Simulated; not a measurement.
# C2H8AlFO: a spread of methods and bases

Aim: run C2H8AlFO under a spread of inputs, and see what each costs and gives.

Program: an electronic-structure code, Gaussian basis. Level of theory: the settings change from run to run. These are calculated values, not measurements.

### Step 1. The molecule

The structure was relaxed beforehand with PBE0-D4 in a triple-zeta def2 set.

SMILES `[CH3][Al-]([CH3])([OH2+])[F]`, 13 atoms, charge 0, spin multiplicity 1.

Atoms are counted from 1 here; the program's logs count them from 0.

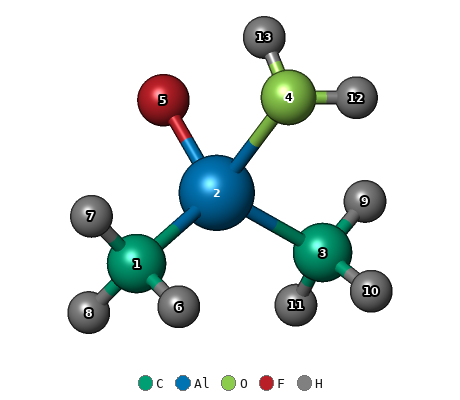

The geometry (carbon teal, aluminium blue, oxygen green, fluorine red, hydrogen grey); atoms are numbered from 1 in the order of the file.

### Step 2. revPBE/aug-pcseg-2

Options: D4 dispersion.

The input, in.yaml:

```yaml
crystal:
  periodic: [false, false, false]
  atoms:
    - {symbol: C, position_ang: [-1.725929, 0.218294, -0.875590]}
    - {symbol: Al, position_ang: [0.165670, 0.181650, -0.398764]}
    - {symbol: C, position_ang: [1.054974, -1.439487, 0.255733]}
    - {symbol: O, position_ang: [0.331169, 1.378405, 1.224386]}
    - {symbol: F, position_ang: [1.151600, 1.267846, -1.239799]}
    - {symbol: H, position_ang: [-2.350230, -0.255330, -0.110886]}
    - {symbol: H, position_ang: [-2.095292, 1.238585, -1.016636]}
    - {symbol: H, position_ang: [-1.911248, -0.319396, -1.811372]}
    - {symbol: H, position_ang: [2.086977, -1.263742, 0.578126]}
    - {symbol: H, position_ang: [0.518785, -1.902280, 1.092271]}
    - {symbol: H, position_ang: [1.103463, -2.200431, -0.530498]}
    - {symbol: H, position_ang: [0.798461, 0.970075, 1.961253]}
    - {symbol: H, position_ang: [0.891900, 2.091113, 0.886575]}
basis:
  gaussian: {orbitals: aug-pcseg-2}
hamiltonian: {xc: {name: revPBE}, dispersion: d4}
```

Command:

```sh
$ dft run in.yaml --threads 4 --pin off --events-out ev --progress --plain --max-ram 10444MiB
```

Standard output:

```text
Functional definition: revPBE
  name "revPBE"
  cite "Zhang & Yang, Phys. Rev. Lett. 80, 890 (1998) doi:10.1103/PhysRevLett.80.890"
  cite "Perdew, Burke & Ernzerhof, Phys. Rev. Lett. 77, 3865 (1996) doi:10.1103/PhysRevLett.77.3865"
  parameter kappa = 1.245
  parameter beta = 0.06672455060314922
  exchange = pbe_x(kappa = kappa, mu = beta*pi^2/3)
  correlation = pbe_c(beta = beta)
1606 factors; their error is unknown
mean field evaluation 1: about -13543.1121 eV, gradient 1.1e2 eV
mean field evaluation 2: about -13466.5475 eV, gradient 1.8e2 eV
mean field evaluation 4: about -13568.0625 eV, gradient 1.5e1 eV
mean field evaluation 8: about -13568.5088 eV, gradient 1.8e-1 eV
mean field evaluation 16: about -13568.4510 eV, gradient 4.0e-4 eV
mean field -13568.45104250 eV, -498.6313787854 hartree, gradient 7.3e-5 eV, S^2 0.000000; 0 other end points of the search recorded, 0 dependent functions left out
reference -13568.45114622 eV, -498.6313825970 hartree; 25, 25 occupied and 393, 393 virtual orbitals, 1606 factors
Total energy: -13569.08728916 eV, -498.6547604189 hartree
```

Wall time 6 s (4 threads of Arm Neoverse V1, shared host); peak memory 0.79 GiB.

### Step 3. revPBE0/6-31G

Options: density fitting with cc-pVTZ-jkfit, finite nuclei, D3(BJ) dispersion, high accuracy.

in.yaml: that of step 2 with these lines changed.

```diff
@@ -17,3 +17,4 @@
 basis:
-  gaussian: {orbitals: aug-pcseg-2}
-hamiltonian: {xc: {name: revPBE}, dispersion: d4}
+  gaussian: {orbitals: 6-31G, fitting: {mean_field: cc-pVTZ-jkfit}, nuclear_model: gaussian}
+hamiltonian: {xc: {name: revPBE0}, dispersion: d3bj}
+accuracy: high
```

The command is unchanged.

Standard output, shortened:

```text
Functional definition: revPBE0
  name "revPBE0"
  cite "Zhang & Yang, Phys. Rev. Lett. 80, 890 (1998) doi:10.1103/PhysRevLett.80.890"
  cite "Adamo & Barone, J. Chem. Phys. 110, 6158 (1999) doi:10.1063/1.478522"
  cite "Perdew, Burke & Ernzerhof, Phys. Rev. Lett. 77, 3865 (1996) doi:10.1103/PhysRevLett.77.3865"
[...]
677 factors; integrals over basis functions are off by at most 4.1e-3 eV
[...]
mean field -13561.38930994 eV, -498.3718649004 hartree, gradient 8.5e-8 eV, S^2 0.000000; 0 other end points of the search recorded, 0 dependent functions left out
reference -13561.38931459 eV, -498.3718650714 hartree; 25, 25 occupied and 40, 40 virtual orbitals, 677 factors
Total energy: -13561.86588523 eV, -498.3893787194 hartree
```

It took 1.5 s on 4 threads of Arm Neoverse V1, shared host.

### Step 4. rPW86-PBE/x2c-TZVPPall

This run has the search for lower states set to light.

in.yaml: that of step 3 with these lines changed.

```diff
@@ -17,4 +17,5 @@
 basis:
-  gaussian: {orbitals: 6-31G, fitting: {mean_field: cc-pVTZ-jkfit}, nuclear_model: gaussian}
-hamiltonian: {xc: {name: revPBE0}, dispersion: d3bj}
-accuracy: high
+  gaussian: {orbitals: x2c-TZVPPall}
+hamiltonian: {xc: {name: rPW86-PBE}}
+scf: {lower_state_search: light}
+output: {forces: true}
```

Launched as before.

Standard output, shortened:

```text
Functional definition: rPW86-PBE
  name "rPW86-PBE"
  cite "Murray, Lee & Langreth, J. Chem. Theory Comput. 5, 2754 (2009) doi:10.1021/ct900365q"
  cite "Perdew, Burke & Ernzerhof, Phys. Rev. Lett. 77, 3865 (1996) doi:10.1103/PhysRevLett.77.3865"
  parent pbe
[...]
1406 factors; their error is unknown
[...]
mean field -13609.77550610 eV, -500.1500248120 hartree, gradient 2.1e-5 eV, S^2 0.000000; 0 other end points of the search recorded, 0 dependent functions left out
[...]
reference -13609.77563160 eV, -500.1500294242 hartree; 25, 25 occupied and 253, 253 virtual orbitals, 1406 factors
Total energy: -13609.77563160 eV, -500.1500294242 hartree
Relativity: scalar
Atom 0 at    -1.725929     0.218294    -0.875590 Å, force    -0.071348     0.009992    -0.021604 eV/Å
Atom 1 at     0.165670     0.181650    -0.398764 Å, force    -0.231486    -0.365848     0.040195 eV/Å
[...]
Atom 3 at     0.331169     1.378405     1.224386 Å, force    -0.452535     0.025438     0.062466 eV/Å
Atom 4 at     1.151600     1.267846    -1.239799 Å, force     0.333990     0.366196    -0.317977 eV/Å
Atom 5 at    -2.350230    -0.255330    -0.110886 Å, force    -0.071421    -0.041067     0.062069 eV/Å
Atom 6 at    -2.095292     1.238585    -1.016636 Å, force    -0.053751     0.086097    -0.018668 eV/Å
Atom 7 at    -1.911248    -0.319396    -1.811372 Å, force    -0.030210    -0.044887    -0.084055 eV/Å
Atom 8 at     2.086977    -1.263742     0.578126 Å, force     0.095539    -0.001461     0.035543 eV/Å
Atom 9 at     0.518785    -1.902280     1.092271 Å, force    -0.037370    -0.054520     0.078840 eV/Å
Atom 10 at     1.103463    -2.200431    -0.530498 Å, force     0.011807    -0.081424    -0.063475 eV/Å
Atom 11 at     0.798461     0.970075     1.961253 Å, force     0.215532    -0.132469     0.323259 eV/Å
Atom 12 at     0.891900     2.091113     0.886575 Å, force     0.257124     0.298595    -0.109622 eV/Å
Dipole moment:     0.149264     0.207663     0.757790 e Å
```

Run time: 6 s. Hardware: 4 threads of Arm Neoverse V1, shared host; peak memory 0.43 GiB.

Largest force 0.589 eV/Å, dipole 3.84 D.

### Step 5. rPW86-PBE/STO-3G

This run has charge +1, multiplicity 2, restricted open-shell orbitals, D3(BJ) dispersion.

in.yaml: that of step 4 with these lines changed.

```diff
@@ -17,5 +17,5 @@
 basis:
-  gaussian: {orbitals: x2c-TZVPPall}
-hamiltonian: {xc: {name: rPW86-PBE}}
-scf: {lower_state_search: light}
-output: {forces: true}
+  gaussian: {orbitals: STO-3G}
+total_charge: 1
+magnetization: {spin_polarized: false, initial_magnetization: 1}
+hamiltonian: {xc: {name: rPW86-PBE}, dispersion: d3bj}
```

Launched as before.

Standard output:

```text
Functional definition: rPW86-PBE
  name "rPW86-PBE"
  cite "Murray, Lee & Langreth, J. Chem. Theory Comput. 5, 2754 (2009) doi:10.1021/ct900365q"
  cite "Perdew, Burke & Ernzerhof, Phys. Rev. Lett. 77, 3865 (1996) doi:10.1103/PhysRevLett.77.3865"
  parent pbe
  exchange = rpw86_x
  correlation = pbe_c
485 factors; integrals over basis functions are off by at most 7.1e-5 eV
mean field evaluation 1: about -13402.4828 eV, gradient 3.4e1 eV
mean field evaluation 2: about -13402.3874 eV, gradient 3.4e1 eV
mean field evaluation 4: about -13401.6698 eV, gradient 3.5e1 eV
mean field evaluation 8: about -13407.2770 eV, gradient 2.1e0 eV
mean field evaluation 16: about -13407.3000 eV, gradient 2.1e-3 eV
mean field evaluation 32: about -13406.0476 eV, gradient 2.9e0 eV
mean field evaluation 64: about -13375.5919 eV, gradient 3.6e1 eV
mean field -13407.29997530 eV, -492.7091862981 hartree, gradient 4.8e-5 eV, S^2 0.750000; 6 other end points of the search recorded, 0 dependent functions left out
reference -13407.30005541 eV, -492.7091892419 hartree; 25, 24 occupied and 12, 13 virtual orbitals, 485 factors
Total energy: -13407.52705988 eV, -492.7175315024 hartree
```

Run time: 3.8 s. Hardware: 4 threads of Arm Neoverse V1, shared host; peak memory 0.25 GiB.

### Step 6. B3LYP/pcseg-2

This run has D3(BJ) dispersion, the search for lower states set to off.

in.yaml: that of step 5 with these lines changed.

```diff
@@ -17,5 +17,4 @@
 basis:
-  gaussian: {orbitals: STO-3G}
-total_charge: 1
-magnetization: {spin_polarized: false, initial_magnetization: 1}
-hamiltonian: {xc: {name: rPW86-PBE}, dispersion: d3bj}
+  gaussian: {orbitals: pcseg-2}
+hamiltonian: {xc: {name: B3LYP}, dispersion: d3bj}
+scf: {lower_state_search: off}
```

The command is unchanged.

Standard output, shortened:

```text
Functional definition: B3LYP
  name "B3LYP"
  cite "Stephens, Devlin, Chabalowski & Frisch, J. Phys. Chem. 98, 11623 (1994) doi:10.1021/j100096a001"
  cite "Becke, Phys. Rev. A 38, 3098 (1988) doi:10.1103/PhysRevA.38.3098"
  cite "Lee, Yang & Parr, Phys. Rev. B 37, 785 (1988) doi:10.1103/PhysRevB.37.785"
  cite "Vosko, Wilk & Nusair, Can. J. Phys. 58, 1200 (1980) doi:10.1139/p80-159"
[...]
1319 factors; their error is unknown
[...]
mean field -13573.28362791 eV, -498.8089730236 hartree, gradient 2.4e-6 eV, S^2 0.000000; 0 other end points of the search recorded, 0 dependent functions left out
reference -13573.28394812 eV, -498.8089847913 hartree; 25, 25 occupied and 241, 241 virtual orbitals, 1319 factors
Total energy: -13573.67509950 eV, -498.8233593392 hartree
Checks for a lower state left out: stability, starts, cluster_reference, orbital_swaps, neighbouring_geometries, increment
```

Wall time 1.9 s (4 threads of Arm Neoverse V1, shared host); peak memory 0.49 GiB.

### Step 7. LC-wPBE/pcseg-2

This run has coordinates scaled by 0.92, a grid of angular degree 11.

The input, in.yaml:

```yaml
crystal:
  periodic: [false, false, false]
  atoms:
    - {symbol: C, position_ang: [-1.587854, 0.200831, -0.805543]}
    - {symbol: Al, position_ang: [0.152417, 0.167118, -0.366863]}
    - {symbol: C, position_ang: [0.970576, -1.324328, 0.235274]}
    - {symbol: O, position_ang: [0.304676, 1.268133, 1.126435]}
    - {symbol: F, position_ang: [1.059472, 1.166419, -1.140615]}
    - {symbol: H, position_ang: [-2.162211, -0.234904, -0.102015]}
    - {symbol: H, position_ang: [-1.927669, 1.139498, -0.935305]}
    - {symbol: H, position_ang: [-1.758348, -0.293845, -1.666462]}
    - {symbol: H, position_ang: [1.920019, -1.162642, 0.531876]}
    - {symbol: H, position_ang: [0.477282, -1.750097, 1.004889]}
    - {symbol: H, position_ang: [1.015186, -2.024396, -0.488058]}
    - {symbol: H, position_ang: [0.734584, 0.892469, 1.804353]}
    - {symbol: H, position_ang: [0.820548, 1.923824, 0.815649]}
basis:
  gaussian: {orbitals: pcseg-2, final_grid: {core_spheres: 5, valence_spheres: 4, degree: 11}}
hamiltonian: {xc: {name: LC-wPBE}}
output: {forces: true}
```

The command is unchanged.

Standard output, shortened:

```text
Functional definition: LC-wPBE
  name "LC-wPBE"
  cite "Vydrov & Scuseria, J. Chem. Phys. 125, 234109 (2006) doi:10.1063/1.2409292"
  cite "Heyd & Scuseria, J. Chem. Phys. 120, 7274 (2004) doi:10.1063/1.1668634"
  cite "Ernzerhof & Perdew, J. Chem. Phys. 109, 3313 (1998) doi:10.1063/1.476928"
  cite "Perdew, Burke & Ernzerhof, Phys. Rev. Lett. 77, 3865 (1996) doi:10.1103/PhysRevLett.77.3865"
  parent pbe
[...]
1305 factors; their error is unknown
456 factors; integrals over basis functions are off by at most 1.7e-5 eV
[...]
mean field -13564.24206527 eV, -498.4767017253 hartree, gradient 5.4e-5 eV, S^2 0.000000; 0 other end points of the search recorded, 0 dependent functions left out
[...]
reference -13564.24206528 eV, -498.4767017256 hartree; 25, 25 occupied and 241, 241 virtual orbitals, 1305 factors
Total energy: -13564.24206528 eV, -498.4767017256 hartree
[...]
Atom 3 at     0.304676     1.268133     1.126435 Å, force    -4.912596    -0.520717    -0.624298 eV/Å
Atom 4 at     1.059472     1.166419    -1.140615 Å, force     2.888161     3.131535    -2.850780 eV/Å
Atom 5 at    -2.162211    -0.234904    -0.102015 Å, force    -2.110121    -1.621021     2.600968 eV/Å
Atom 6 at    -1.927669     1.139498    -0.935305 Å, force    -1.163849     3.429329    -0.469754 eV/Å
Atom 7 at    -1.758348    -0.293845    -1.666462 Å, force    -0.656139    -1.827596    -3.146823 eV/Å
Atom 8 at     1.920019    -1.162642     0.531876 Å, force     3.461294     0.575296     1.106508 eV/Å
Atom 9 at     0.477282    -1.750097     1.004889 Å, force    -1.822899    -1.595201     2.799182 eV/Å
Atom 10 at     1.015186    -2.024396    -0.488058 Å, force     0.117636    -2.530274    -2.616255 eV/Å
Atom 11 at     0.734584     0.892469     1.804353 Å, force     2.306991    -2.218681     4.159385 eV/Å
Atom 12 at     0.820548     1.923824     0.815649 Å, force     2.748143     3.900292    -1.760972 eV/Å
Dipole moment:     0.183239     0.219636     0.737141 e Å
```

Wall time 2.5 s (4 threads of Arm Neoverse V1, shared host); peak memory 0.5 GiB.

Largest force 5.248 eV/Å, dipole 3.80 D.

[end of part 1 of 2]
